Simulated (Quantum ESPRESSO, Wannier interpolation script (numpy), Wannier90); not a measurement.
# Ti: Hall response under strain, part 2 of 2

Aim: follow the Hall conductivities of Ti as the cell is strained.

Quantum ESPRESSO and Wannier90; PBE, plane waves, spinors with spin–orbit coupling; Wannier interpolation.

So far. Step 6 (Berry-phase sums): On the meshes from coarse to fine the spin Hall component z:xy at 300 K reads -32, -32 and -32 (hbar/e) S/cm. The last step changes it by under 1 %, so at the Fermi energy the sum has settled for this model. Step 7 (SCF on spinors, Quantum ESPRESSO): The run, held to time reversal, converged; its Fermi energy lies at 14.18 eV on this program's zero.

### Step 9. Interpolation on dense meshes

Level of this step: Wannier interpolation of PBE plane-wave DFT on spinors with spin-orbit coupling, PseudoDojo norm-conserving fully relativistic potentials; rigid bands, intrinsic parts (Wannier interpolation script (numpy)).

The same sums are made on Wannier90's model.

Contents of berry.in:

```
seed = w
model = wannier90
reduce_mesh = true
fermi_energy = 14.18408
temperature = 300
threads = 8
electrons = 8
meshes = 30 30 15  66 66 33  102 102 51
outer_window = 7.68 53.44
frozen_window = 7.68 17.18
l_leaves_out = 2 5  # p shells of the metals
broadening = 0.1
```

The run is started by

```console
> python berry.py berry.in
```

The program printed:

```text
Wannier interpolation of Berry-phase quantities

 bands 74, functions 36, k-points 108 (6 6 3), neighbours 8
 states in the outer window: 64 to 72; frozen: 14 to 20
 subspace: Omega_I = 29.6039 A^2 [...]; least singular value of the projections 1.30e-01; [...]; share on the trial orbitals 0.9926
 total spread 51.1094 A^2
   n      centre (A)                     spread (A^2)
   1    0.0000    1.6684    1.1461     2.1359
   2    0.0000    1.6684    1.1461     2.1359
   3    0.0000    1.6684    1.1461     2.2355
   4    0.0000    1.6684    1.1461     2.2355
   5    0.0000    1.7293    1.1461     2.1960
   6    0.0000    1.7293    1.1461     2.1960
[...]
sums are averaged over 48 operations of the point group (24 with time reversal)
 Fermi level of the model for 8 electrons at 300 K: 14.1823 eV (-2 meV from the typed one)
 model ready after 5 s

 anomalous Hall conductivity at the Fermi level (S/cm)
   mesh            T = 0: yz          zx          xy    |  T: yz          zx          xy       seconds   points summed
   30   30   15          0.0         0.0         0.0  |         0.0         0.0         0.0       4.9     13500
   66   66   33          0.0         0.0         0.0  |         0.0         0.0         0.0       3.7     10368
  102  102   51          0.0         0.0         0.0  |         0.0         0.0         0.0      11.0     32076
 mesh 30 30 15: spin Hall z:xy x:yz y:zx     -35.9     -17.0     -13.5; orbital    2667.8    5102.8    4503.3; Nernst   0.000   0.000   0.000
 mesh 66 66 33: spin Hall z:xy x:yz y:zx     -38.2     -16.9     -13.4; orbital    2662.7    5104.3    4505.6; Nernst   0.000   0.000   0.000
 mesh 102 102 51: spin Hall z:xy x:yz y:zx     -34.3     -17.0     -13.5; orbital    2664.0    5104.2    4510.6; Nernst   0.000   0.000   0.000
 largest part removed by the averaging on the shifted mesh 30 30 15 (noise of model and mesh): ahc 0, shc 1, ohc 8

 at the Fermi level, T = 300 K: states below 8.000, density of states 1.766 /eV a cell
[...]
plasma energies xx yy zz (eV):    3.961    3.961    4.074
[...]
spin Hall conductivity ((hbar/e) S/cm); rows current, columns field
   x         0.0        0.0        0.0
             0.0        0.0      -17.0
             0.0       13.5        0.0
   y         0.0        0.0       17.0
             0.0        0.0        0.0
           -13.5        0.0        0.0
   z         0.0      -34.3        0.0
            34.3        0.0        0.0
             0.0        0.0        0.0
 orbital (atom-centred) Hall conductivity ((hbar/e) S/cm); rows current, columns field
   x         0.0        0.0        0.0
             0.0        0.0     5104.2
             0.0    -4510.6        0.0
   y         0.0        0.0    -5104.2
             0.0        0.0        0.0
          4510.6        0.0        0.0
   z         0.0     2664.0        0.0
         -2664.0        0.0        0.0
             0.0        0.0        0.0
[...]
done after 24 s
```

Run time: 25 s. Hardware: 8 threads of Arm Neoverse V2, shared host; peak memory 0.5 GiB; 2.9 min of CPU time.

The model follows the run's bands within 1.5 eV of the Fermi energy to 16 meV r.m.s. and 138 meV at worst, inside the 50 and 400 meV that were set as limits.

On the meshes from coarse to fine the spin Hall component z:xy at 300 K reads -36, -38 and -34 (hbar/e) S/cm. The last step changes it by about 11 %, so the sum is not converged.

### Step 10. The other members

The remaining members follow the same steps, on meshes that follow the cell. Their meshes and the values on the three meshes of the zone sum are listed; a run whose values don't stand shows the reason.

| run | SCF mesh | Wannier mesh | finest sum | spin Hall value on the three meshes |
| --- | --- | --- | --- | --- |
| volume strain -0.030 | 8×8×5 | 5×5×3 | 95×95×57 | -40, -41, -40 |
| volume strain +0.030 | 8×8×5 | 5×5×3 | 95×95×57 | -20, -17, -17 |
| volume strain +0.060 | 8×8×5 | 5×5×3 | 95×95×57 | -15, -15, -15 |

### Step 11. The runs together

| run | spin Hall conductivity ((hbar/e) S/cm) | miss along the path near the Fermi energy, r.m.s. (eV) |
| --- | --- | --- |
| unstrained | -32 | 0.0165 |
| volume strain -0.060 | -34 | 0.0158 |
| volume strain -0.030 | -40 | 0.0167 |
| volume strain +0.030 | -17 | 0.0161 |
| volume strain +0.060 | -15 | 0.0144 |

The runs together, line z:xy. Spin Hall conductivity, z:xy against shift of the Fermi energy, zero at the neutral filling; values in (hbar/e) S/cm:

| shift of the Fermi energy (eV) | unstrained | volume strain -0.060 | volume strain -0.030 | volume strain +0.030 | volume strain +0.060 |
| --- | --- | --- | --- | --- | --- |
| -1.50 | 116 | 141 | 120 | 158 | 214 |
| -1.25 | 108 | 115 | 120 | 112 | 125 |
| -1.00 | -8.2 | -5.6 | -10 | 5.2 | 19.5 |
| -0.75 | 10.2 | 18.8 | 27.4 | -0.7 | -9.2 |
| -0.50 | -2 | -4.1 | -2.2 | -2.2 | -3.5 |
| -0.25 | -60.9 | -52.8 | -59 | -61.8 | -57.2 |
| 0.00 | -31.9 | -34.3 | -39.6 | -17.1 | -15.0 |
| 0.25 | 58.3 | 74.9 | 70.6 | 47 | 38.5 |
| 0.50 | -93.2 | -66.7 | -78.9 | -111 | -136 |
| 0.75 | -307 | -408 | -361 | -239 | -163 |
| 1.00 | -41.2 | -79.5 | -61 | -52.6 | -98.9 |
| 1.25 | -196 | -193 | -192 | -163 | -129 |
| 1.50 | -58.2 | -82.4 | -73.5 | -61.8 | -61.5 |

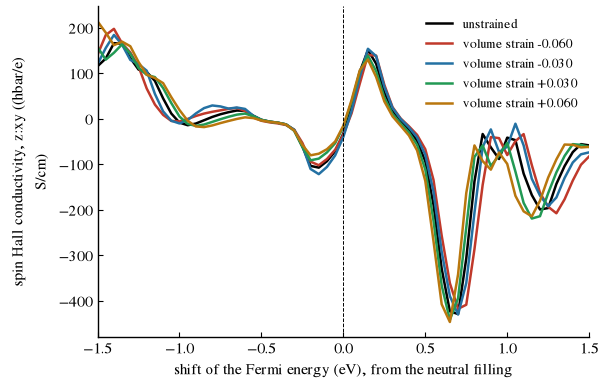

Spin Hall conductivity, z:xy, plotted against shift of the Fermi energy.

The three components z:xy, x:yz and y:zx, in (ħ/e) S/cm:

| run | z:xy | x:yz | y:zx |
| --- | --- | --- | --- |
| unstrained | -32 | -20 | -15 |
| volume strain -0.060 | -34 | -17 | -14 |
| volume strain -0.030 | -40 | -19 | -14 |
| volume strain +0.030 | -17 | -21 | -17 |
| volume strain +0.060 | -15 | -22 | -18 |

### Step 12. What came out

```
spin Hall conductivity z:xy, unstrained           : -32 (hbar/e) S/cm
spin Hall conductivity z:xy, volume strain -0.060 : -34 (hbar/e) S/cm, in doubt
spin Hall conductivity z:xy, volume strain -0.030 : -40 (hbar/e) S/cm
spin Hall conductivity z:xy, volume strain +0.030 : -17 (hbar/e) S/cm
spin Hall conductivity z:xy, volume strain +0.060 : -15 (hbar/e) S/cm
```

The component that moves most, z:xy, spans -40 to -15 (ħ/e) S/cm over the 5 runs whose values stand. Atoms moved with the cell and were not relaxed. In doubt for volume strain -0.060: the spin Hall value (not converged in the mesh). Only the intrinsic part is computed; wherever there are carriers, scattering adds side-jump and skew parts of either sign.

[Logs and program files are shortened in this print: banners, set-up blocks, solver, clock and traceback lines can be left out without a mark of their own.]

[Logs are printed without paths, hosts, clocks, repeated set-up lines and the standing remarks that a program may print on its own settings, such as how far it seeks lower states.]

[Hosts, paths, dates, database ids (printed as entryN), source tags and the programs' standing remarks are cut or masked in the printed files.]

[Where a cell is said to come from a database of computed structures, the database is the Materials Project.]

[Lattice constants of own cells that a recipe calls measured were typed without a cited source.]

[This study's Quantum ESPRESSO runs used version 7.5.]
